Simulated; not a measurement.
# Ni on the Ge site in Ge₃N₄: how the atoms around it move

Ni on the Ge site in Ge₃N₄, a crystal with space group P6₃/m: neutral, in a supercell of 56 atoms whose total spin moment was set to 4 μB. The atoms were relaxed with PBEsol.

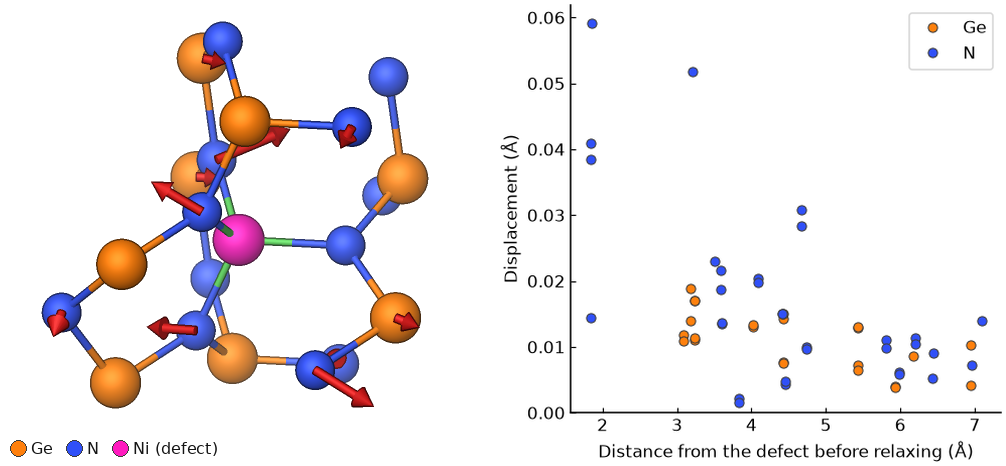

Left: the surroundings of the defect before relaxing, with arrows 25 times as long as the displacements. Right: how far each other atom moves.

The nearest neighbours of the Ni atom are four N. Their distance from it grows from 1.84 to 1.85 Å on average. Most of their motion is sideways. The largest displacement of another atom is 0.06 Å; beyond 4.0 Å, half the shortest distance between a defect and its periodic image, no atom moves by more than 0.04 Å.

The run (relaxation of atoms, PBEsol, spin-polarised, NiGe23N32, 56 atoms, k-mesh 1×1×1, cutoff 420 eV) took 3.6 min on 4 threads of Arm Neoverse V1, shared host.
